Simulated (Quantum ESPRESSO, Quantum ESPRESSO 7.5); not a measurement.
# Work function and surface energy of V(110) against thickness

Wanted: a thickness series of V(110), driven from Python.

Calculated with Quantum ESPRESSO 7.5; plane-wave DFT, PBE, GBRV ultrasoft pseudopotentials.

Experimental background.

“Anisotropic work function of elemental crystals” (2019, arxiv:1902.07811) quotes from earlier work for V (polycrystalline sample, no single face): work function, loosely compared (polycrystalline sample, no single face) 4.3 eV.

This is a report of a sequence of runs, with most program output left out.

### 1. The structure

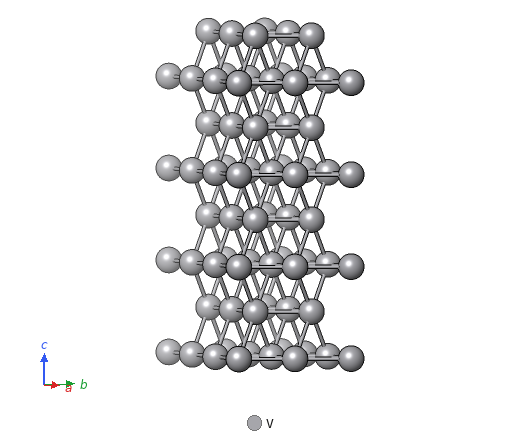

Start, viewed from the side, with the c axis up; vanadium grey. 3×2×1 cells are drawn. Some periodic images of atoms are drawn too.

The cell holds 8 atoms: 8 V. Cell: a = 2.615 Å, b = 2.615 Å, c = 29.948 Å, α = 90.0°, β = 90.0°, γ = 70.5°. It derives from V. Vacuum lies along c.

Coordinates:

```
CELL_PARAMETERS angstrom
2.13546 -1.51000 0.00000
2.13546 1.51000 0.00000
0.00000 0.00000 29.94824
ATOMIC_POSITIONS crystal
V 0.00000 0.00000 0.25043
V 0.50000 0.50000 0.32174
V 0.00000 0.00000 0.39304
V 0.50000 0.50000 0.46435
V 0.00000 0.00000 0.53565
V 0.50000 0.50000 0.60696
V 0.00000 0.00000 0.67826
V 0.50000 0.50000 0.74957
```

### 2. Running the series

ASE writes the inputs, starts pw.x and reads the results. Under ESM bc1 the zero of energy of a symmetric slab is the vacuum, so the work function is minus the Fermi level.

run.py reads:

```python
import json
import numpy as np
from ase.build import bcc110
from ase.calculators.espresso import Espresso, EspressoProfile

profile = EspressoProfile(command='mpirun -n 4 pw.x -nk 4', pseudo_dir='../pseudo')
pseudopotentials = {'V': 'v_pbe_v1.4.uspp.F.UPF'}
system = {'ecutwfc': 40, 'ecutrho': 200, 'occupations': 'smearing', 'smearing': 'mv', 'degauss': 0.02}


def calculator(name, kpts, **extra):
    data = dict(control=dict(tprnfor=True, verbosity='high', disk_io='none'),
                system=system | extra,
                electrons=dict(conv_thr=1e-07, mixing_beta=0.4, mixing_mode='local-TF',
                               electron_maxstep=100))
    return Espresso(profile=profile, directory=name, pseudopotentials=pseudopotentials, kpts=kpts, input_data=data)


def centre(atoms):
    z = atoms.positions[:, 2]
    atoms.positions[:, 2] -= (z.max() + z.min()) / 2  # ESM wants the slab about z = 0
    return atoms


rows = []
for n in [3, 4, 5, 6, 7, 8]:
    slab = centre(bcc110('V', size=(1, 1, n), a=3.02, vacuum=7.5, periodic=True))
    slab.set_initial_magnetic_moments([0.0] * n)
    slab.calc = calculator(f'n{n}', (12, 14, 1), assume_isolated='esm', esm_bc='bc1')
    energy = slab.get_potential_energy()
    work = -slab.calc.get_fermi_level()
    force = slab.get_forces()[-1, 2]
    rows.append([n, energy, work, force])
    print(f'{n} layers: E = {energy:.5f} eV, work function {work:.3f} eV, force on the top atom {force:+.3f} eV/A')

n, energy = np.array(rows)[:, :2].T
slope, offset = np.polyfit(n[1:], energy[1:], 1)
area = np.linalg.norm(np.cross(*slab.cell[:2]))
gamma = offset / (2 * area) * 16.0218
print(f'bulk energy from the slope {slope:.5f} eV an atom; unrelaxed surface energy {gamma:.3f} J/m^2')
json.dump(dict(rows=rows, slope=slope, gamma=gamma), open('result.json', 'w'))
```

The run is started by

```bash
OMP_NUM_THREADS=1 python run.py
```

The job ended after 26 min (4 MPI ranks of Arm Neoverse V2, shared host; peak memory 1.1 GiB; 1.7 h of CPU time).

Numbers from this step:

- surface energy: 2.532 J/m²
- work function of the thickest slab: 4.809 eV

Work function against layers:

```csv
layers,work function (eV)
3.00,4.83
4.00,4.82
5.00,4.80
6.00,4.81
7.00,4.81
8.00,4.81
```

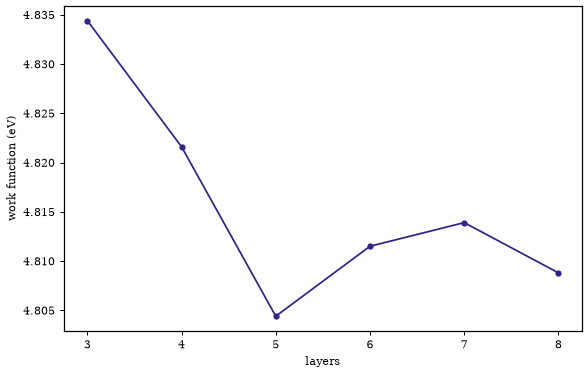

Work function against layers.

Table of force on the top atom along the normal by layers:

```csv
layers,force on the top atom along the normal (eV/Å)
3.00,-0.596
4.00,-0.595
5.00,-0.590
6.00,-0.590
7.00,-0.591
8.00,-0.598
```

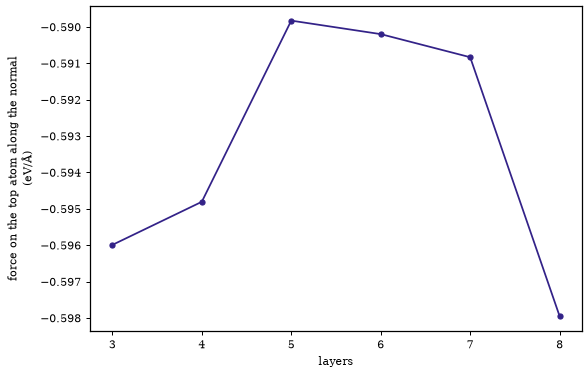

Force on the top atom along the normal against layers.

The energy less the bulk line's slope by layers:

```csv
layers,energy less the bulk line's slope (meV)
3.00,2044
4.00,2034
5.00,2042
6.00,2041
7.00,2039
8.00,2036
```

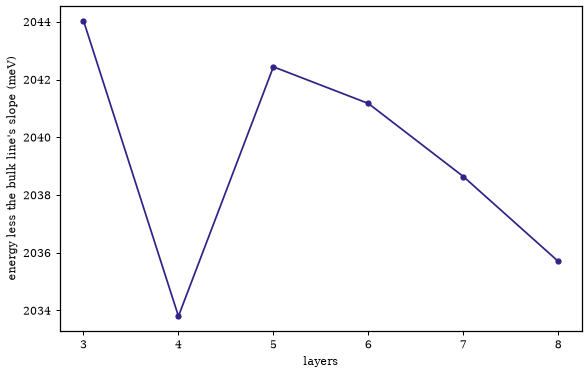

Energy less the bulk line's slope, plotted against layers.

### 3. The script: PBE, PseudoDojo norm-conserving

Level of this step: plane-wave DFT, PBE, PseudoDojo norm-conserving pseudopotentials (Quantum ESPRESSO 7.5).

run.py is the input of step 2 with these lines changed:

```diff
@@ -6,4 +6,4 @@
 profile = EspressoProfile(command='mpirun -n 4 pw.x -nk 4', pseudo_dir='../pseudo')
-pseudopotentials = {'V': 'v_pbe_v1.4.uspp.F.UPF'}
-system = {'ecutwfc': 40, 'ecutrho': 200, 'occupations': 'smearing', 'smearing': 'mv', 'degauss': 0.02}
+pseudopotentials = {'V': 'V.dojo-sr-pbe-0.4.1-standard.upf'}
+system = {'ecutwfc': 76, 'ecutrho': 304, 'occupations': 'smearing', 'smearing': 'mv', 'degauss': 0.02}
```

The run is started by

```bash
OMP_NUM_THREADS=1 python run.py
```

It took 89 min on 4 MPI ranks; peak memory 2 GiB; 5.9 h of CPU time.

This step gave:

| Item | Value |
| --- | --- |
| surface energy | 2.521 J/m² |
| work function of the thickest slab | 4.812 eV |

The work function by layers:

```csv
layers,work function (eV)
3.00,4.84
4.00,4.82
5.00,4.81
6.00,4.81
7.00,4.81
8.00,4.81
```

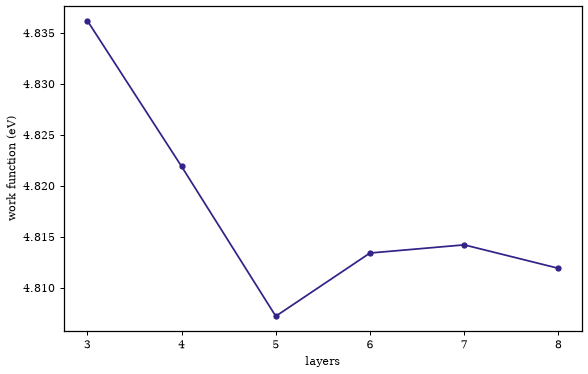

Work function, plotted against layers.

Table of force on the top atom along the normal by layers:

```csv
layers,force on the top atom along the normal (eV/Å)
3.00,-0.598
4.00,-0.587
5.00,-0.591
6.00,-0.589
7.00,-0.590
8.00,-0.595
```

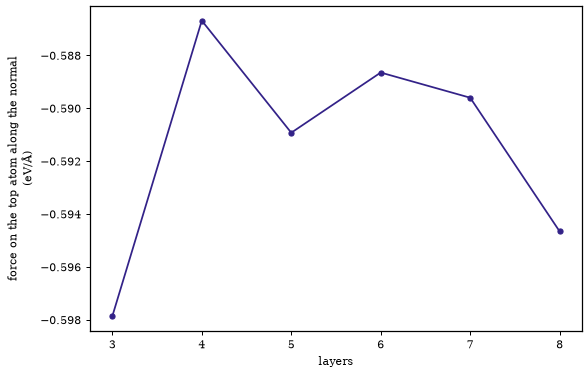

Force on the top atom along the normal, plotted against layers.

Energy less the bulk line's slope against layers:

```csv
layers,energy less the bulk line's slope (meV)
3.00,2036
4.00,2025
5.00,2034
6.00,2033
7.00,2030
8.00,2027
```

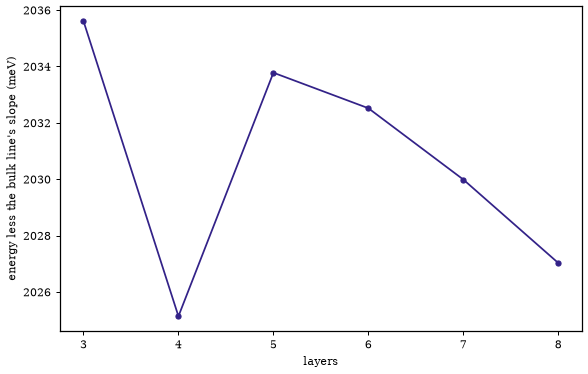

Energy less the bulk line's slope, plotted against layers.

### 4. The arithmetic

γ = (E_N − N e_bulk)/(2A). The excess of the thickest slab is 2.036 eV and A = 6.449 Å²: 2.036/(2 × 6.449) × 16.02 = 2.53 J/m² (1 eV/Å² = 16.02 J/m²); the fit's intercept gives 2.53.

### 5. Outcome

| Quantity | Value |
| --- | --- |
| work function of the thickest slab, PBE, GBRV ultrasoft | 4.81 eV |
| unrelaxed surface energy, PBE, GBRV ultrasoft | 2.53 J/m² |
| work function of the thickest slab, PBE, PseudoDojo norm-conserving | 4.81 eV |
| unrelaxed surface energy, PBE, PseudoDojo norm-conserving | 2.52 J/m² |

**Reading.** The thickest slab gives a work function of 4.81 eV and the series an unrelaxed surface energy of 2.53 J/m² (PBE, GBRV ultrasoft). The work function swings by 0.03 eV over 3 to 8 layers and by 0.01 eV over the last step; confined states crossing the Fermi level and the finite mesh both contribute. From 3 layers on it stays within 0.1 eV. The force on the top atom of the thickest slab points inwards (0.60 eV/Å). The slabs are cut from the bulk at the tabulated lattice constant and not relaxed; the surface energy comes from a straight line through the energies of all but the thinnest slab.

Comparison with the measured values:

| quantity | measured | PBE, GBRV | PBE, PseudoDojo |
| --- | --- | --- | --- |
| work function, loosely compared (polycrystalline sample, no single face) (eV) | 4.3 | 4.81 (+0.51 eV) | 4.81 (+0.51 eV) |

Measured values from arxiv:1902.07811 (2019).

How well it matches: The magnetic state of these runs (no moments) need not be that of the sample, so the match is not graded. A polycrystal averages over faces, so this is a loose comparison.

[Logs are printed without paths, hosts, clocks, repeated set-up lines and the standing remarks that a program may print on its own settings, such as how far it seeks lower states.]

[Hosts, paths, dates, database ids (printed as entryN), source tags and the programs' standing remarks are cut or masked in the printed files.]

[Maps of the electrostatic potential energy from the unnamed code leave out the sawtooth potential of an applied field or a dipole correction, so their vacuum need not be flat; planar profiles and work functions include it.]
